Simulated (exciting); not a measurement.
**MgS: density, localisation and related maps**

Input

```
<input>
  <title>MgS</title>
  <structure speciespath="./" tshift="false">
    <crystal scale="1">
      <basevect>0.000000000000 5.353820966639 5.353820966639</basevect>
      <basevect>5.353820966639 0.000000000000 5.353820966639</basevect>
      <basevect>5.353820966639 5.353820966639 0.000000000000</basevect>
    </crystal>
    <species speciesfile="S.xml" rmt="1.9">
      <atom coord="0.250000000000 0.250000000000 0.250000000000"/>
    </species>
    <species speciesfile="Mg.xml" rmt="2">
      <atom coord="0.000000000000 0.000000000000 0.000000000000"/>
    </species>
  </structure>
  <groundstate do="fromscratch" ngridk="5 5 5" rgkmax="6.5" gmaxvr="14" lmaxapw="10" lmaxmat="10" lmaxvr="8" xctype="LDA_PW" stype="Gaussian" swidth="0.00099223" nempty="10" ValenceRelativity="iora*" epsengy="1e-05" epspot="1e-05" maxscl="60" tforce="true" outputlevel="normal"/>
  <properties>
    <chargedensityplot>
      <plot3d>
        <box grid="21 21 21">
          <origin coord="0 0 0"/>
          <point coord="1 0 0"/>
          <point coord="0 1 0"/>
          <point coord="0 0 1"/>
        </box>
      </plot3d>
    </chargedensityplot>
    <elfplot>
      <plot3d>
        <box grid="21 21 21">
          <origin coord="0 0 0"/>
          <point coord="1 0 0"/>
          <point coord="0 1 0"/>
          <point coord="0 0 1"/>
        </box>
      </plot3d>
    </elfplot>
    <exccplot>
      <plot3d>
        <box grid="21 21 21">
          <origin coord="0 0 0"/>
          <point coord="1 0 0"/>
          <point coord="0 1 0"/>
          <point coord="0 0 1"/>
        </box>
      </plot3d>
    </exccplot>
  </properties>
</input>
```

Command:

```sh
OMP_NUM_THREADS=1 exciting_smp
```

Below, planes, directions and counts refer to the conventional cell (a = 5.67 Å, b = 5.67 Å, c = 5.67 Å, α = 90.00°, β = 90.00°, γ = 90.00°).

Space group F-43m; a structure from a database of computed crystals, not necessarily the ambient phase.

All numbers below come from Kohn-Sham DFT of a periodic cell, LDA, all-electron LAPW+lo, shipped species files (exciting sodium).

The calculation treats all electrons.

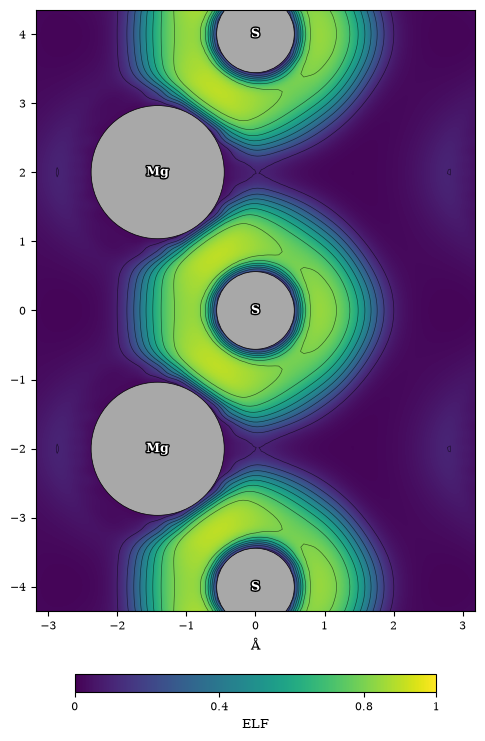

Figure 1. ELF on the (101) plane of the conventional cell. Grey discs cover the atomic cores.

### What do the fields say about this system?

The section cuts through S and Mg sites. Mg–S (2.45 Å): the ELF peaks at about 0.90 in the valence shell of S, 1.0 Å from its nucleus, and falls to about 0.05 next to Mg: an ionic contact with no shared pair.

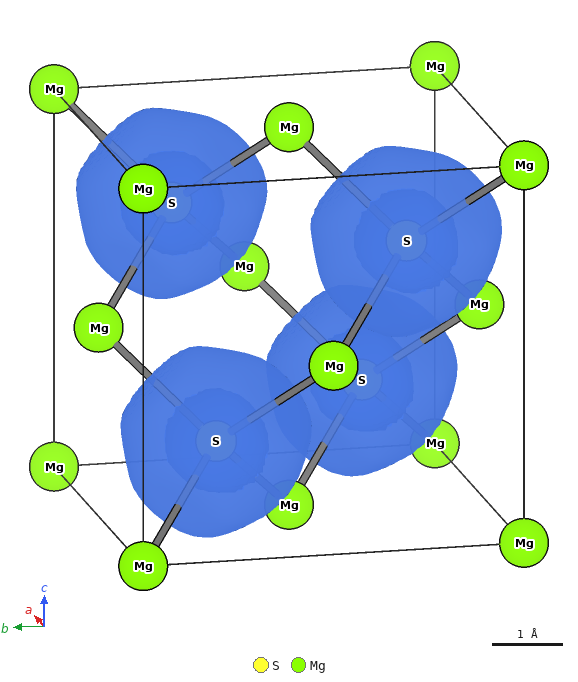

Figure 2. Isosurface of the electron localisation function at 0.7 (blue), seen at an oblique angle. Core shells and regions of very low density are left out. Sticks mark near contacts.

### Where are the electrons localised?

The ELF exceeds this value in four regions wrapped around S (the valence shell of each), counted in one cell of 8 atoms. Any copies at cell faces, edges or corners count once.

### Does the calculation make it a metal, or give it a gap?

It is gapped, with a Kohn–Sham gap of 3.2 eV on the k-point mesh, an upper bound to the gap of this method.

The LDA single point behind this (2 atoms in its input) took 38 s (wall time) on one thread of Arm Neoverse V1. The host was shared, so the time is rough.
